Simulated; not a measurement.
# Collinear magnetic orders of ErB2, part 2 of 2

Wanted: the moments of ErB2 and the energy of each order that was tried.

Plane-wave spin-polarised DFT; first run at PBEsol with U = 6 eV on Er f; each input names its own settings.

So far, largest site moment (μB): step 2 (order 1, typed as ferro +) 2.52; step 3 (run 2 (antiferro q=(0,1/2,0) +−)) 3.01.

In doubt: a part-filled 4f shell, where there is one, can sit in one of many states (steps 4, 5), so energies may not be the lowest and differences between runs may mislead; couplings from runs with rigid moments are approximate, which bears on exchange couplings and what follows from them; derivatives with an open 4f shell can jump between states (in some of the runs), which bears on exchange couplings and what follows from them.

### Step 4. Start 3: antiferro q=(0,0,1/2) +− (continued)

Level of this step: PBEsol with U = 6 eV on Er f; plane-wave spin-polarised DFT, collinear, default PAW files, self-consistent single point.

Site moment by atom:

```
atom  site moment (μB)
 Er1              2.51
 Er2             -2.51
  B3              0.00
  B4              0.00
  B5              0.00
  B6              0.00
```

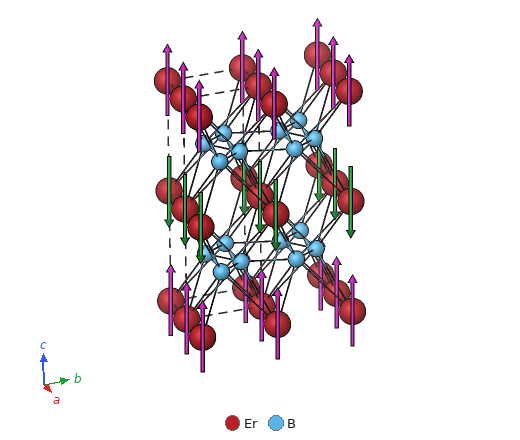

Site moment as arrows, the longest 2.51 μB. Up and down stand for the sign. Arrows give size and sign along the axis of quantisation, drawn up and down the page. The two directions have two colours. 2×2×1 cells are drawn. Some periodic images of atoms are drawn too.

The run ends antiferromagnetic, with moments up to 2.51 μB, 1.10 meV an atom above the first run in free energy.

### Step 5. Start 4: antiferro q=(0,1/2,1/2) +−

A self-consistent run from these starting moments shows which magnetic state they lead to.

The cell is doubled to 6 atoms to hold this order.

This run holds the same structure in another cell (b 3.280 → 6.560 Å, c 7.580 → 5.012 Å, α 90.0 → 49.1°, β 90.0 → 109.1°).

Input file input.yaml:

```yaml
crystal:
  lattice:
    - [3.28, 0.0, 0.0]
    - [-3.28, 5.6811266488, 0.0]
    - [-1.64, 2.8405633244, 3.79]
  atoms:
    - { symbol: Er, position: [0.0, 0.0, 0.0], spin: 3.0 }
    - { symbol: Er, position: [0.0, 0.5, 0.0], spin: -3.0 }
    - { symbol: B, position: [0.3333333333, 0.0833333333, 0.5] }
    - { symbol: B, position: [0.3333333333, 0.5833333333, 0.5] }
    - { symbol: B, position: [0.6666666667, 0.9166666666, 0.5] }
    - { symbol: B, position: [0.6666666667, 0.4166666666, 0.5] }
magnetization:
  spin_polarized: true
kpoints:
  mp_grid: { grid: [14, 7, 14] }
hamiltonian:
  xc: pbesol
  hubbard: { sites: [{ species: Er, l: f, u_eff: 6.0 }] }
scf:
  occupations: { method: fermi_dirac, width: 0.15 }
  lower_state_search: "off"
checkpoint:
  write: ground.run
  compress: false
  write_wavefunctions: false
  write_every: 100000
```

Started as:

```
> dft run input.yaml --threads 2 --pin off --max-ram 5120MiB --backend cpu --events-out ev --progress --plain --runs-dir out
```

Numbers of over 12 decimals in the logs are rounded to 6 here.

The program printed:

```text
[...]
Crystal: 6 atoms, lattice volume = 70.623 Å³
Basis set: ecut = 420 eV, 1393 PW (Γ)
Bands: 38, of which v1, the nominal top of the filled ones, is band 28 counted from 1 (27 counted from 0)
Symmetry: 8 space group operations
[...]
k-points: 228 of 1372
[...]
Starting moments: Σ|m| = 6 μB on 2 of 6 sites
[...]
k-point 1 ↑: bands = [... 24 lower, 12.8765, 13.9495, 13.9554, 14.1155, 14.4918, 16.4311, 16.5007, 16.5475, ... 7 higher]
  k-point 2 ↑: bands = [... 24 lower, 12.8827, 13.9114, 14.0660, 14.0775, 15.2286, 16.4284, 16.5104, 16.5615, ... 7 higher]
  k-point 227 ↓: bands = [... 24 lower, 11.6204, 12.9206, 12.9434, 13.9207, 15.8522, 16.4115, 16.4246, 16.7734, ... 7 higher]
Occupation matrices written to <dir>
[key lines of the parts left out:]
SCF converged after 49 iterations (47 of them on 38 bands)
Magnetization: -0.0044 μB (27.9978 up, 28.0022 down)
Free energy (F): -24559.547938 eV
Fermi energy:    14.682056 eV
```

The job ended after 3 min (2 threads of Arm Neoverse V2, shared host; peak memory 1.3 GiB).

The run ends antiferromagnetic, with moments up to 3.01 μB, 323 meV an atom below the first run in free energy.

### Step 6. The states side by side

Lowest of the starts tried; no proof of the ground state. Ranking, by row:

```csv
typed order,final state,order kept,energy over the lowest (meV an atom),energy (meV a magnetic atom),largest moment (μB),net moment (μB a cell),atoms
"antiferro q=(0,1/2,1/2) +-",antiferromagnetic,yes,0,0,3.008,-0.004,6
"antiferro q=(0,1/2,0) +-",antiferromagnetic,yes,7.255,21.76,3.009,0,6
ferro +,ferromagnetic,yes,322.6,967.7,2.522,2.581,3
"antiferro q=(0,0,1/2) +-",antiferromagnetic,yes,323.7,971.1,2.512,0,6
```

### Step 7. Against a Heisenberg model

Couplings from a run on the lowest state (rigid moments), the nearest shells, then any above a tenth of the largest J:

```
 pair  distance (Å)  mean J (meV)  range within the shell (meV)
Er–Er          3.28        -0.111                         0.094
Er–Er          3.79      -0.00488                             0
Er–Er          5.01        0.0129                         0.023
Er–Er          5.68       0.00286                         0.038
Er–Er          6.56        0.0116                         0.010
Er–Er          6.83        0.0190                        0.0089
Er–Er          7.58       0.00417                         0.016
Er–Er          8.26      -0.00368                             0
```

With E = −Σ J e·e over ordered pairs, summed pair by pair out to 11.52 Å, the orders cost (meV a magnetic atom):

```
               typed order  self-consistent  from the couplings
antiferro q=(0,1/2,1/2) +-              0.0                 0.0
  antiferro q=(0,1/2,0) +-             21.8                 0.2
                   ferro +            967.7                 0.8
  antiferro q=(0,0,1/2) +-            971.1                 1.5
```

### Step 8. Outcome

| Item | Value |
| --- | --- |
| lowest state found | antiferromagnetic (typed antiferro q=(0,1/2,1/2) +−) |
| largest site moment in that state | 3.01 μB |
| net moment a cell in that state | 0 μB |
| next state | antiferromagnetic, 21.8 meV a magnetic atom higher |

**Reading.** Of the runs that finished, the antiferromagnetic state from the start «antiferro q=(0,1/2,1/2) +−» lies lowest, with moments up to 3.01 μB, 22 meV a magnetic atom below the next, another antiferromagnetic state. A coupling run on the lowest state with moments reads a negative rotation (-0.17 meV a cell at q = (0.00, 0.14, 0.21) of its cell, a point of a coarse mesh), so another order, collinear or not, may lie lower; for orders in the ranking the self-consistent energies outweigh this reading. The couplings rank the orders as the self-consistent runs do; the largest miss is 970 meV, on an order at 971 meV.

Caveats: The k meshes of the cells are not all equivalent, which blurs small differences. Only free energies at a smearing of 0.15 eV are compared; with states at the Fermi level the differences shift at zero width. Only 4 distinct collinear end states were compared; further patterns, canted and longer-period orders are not in the ranking. The cell is a database entry; whether it is the phase that this substance takes at low temperature was not checked, so the results belong to this structure alone. The program's own search for lower states was off in the run that this rests on. The orders lie much further apart than the couplings allow: they ended in unlike orbital states under U, so the ranking is not one of magnetic orders alone and the state may not be the lowest. Open f shells have many stationary orbital fillings and no spin–orbit coupling acts here, so the state need not be the lowest and spin-only moments miss the orbital part.

[Logs and program files are shortened in this print: banners, set-up blocks, solver, clock and traceback lines can be left out without a mark of their own.]

[Logs are printed without paths, hosts, clocks, repeated set-up lines and the standing remarks that a program may print on its own settings, such as how far it seeks lower states.]

[Hosts, paths, dates, database ids (printed as entryN), source tags and the programs' standing remarks are cut or masked in the printed files.]

[Where a cell is said to come from a database of computed structures, the database is the Materials Project.]
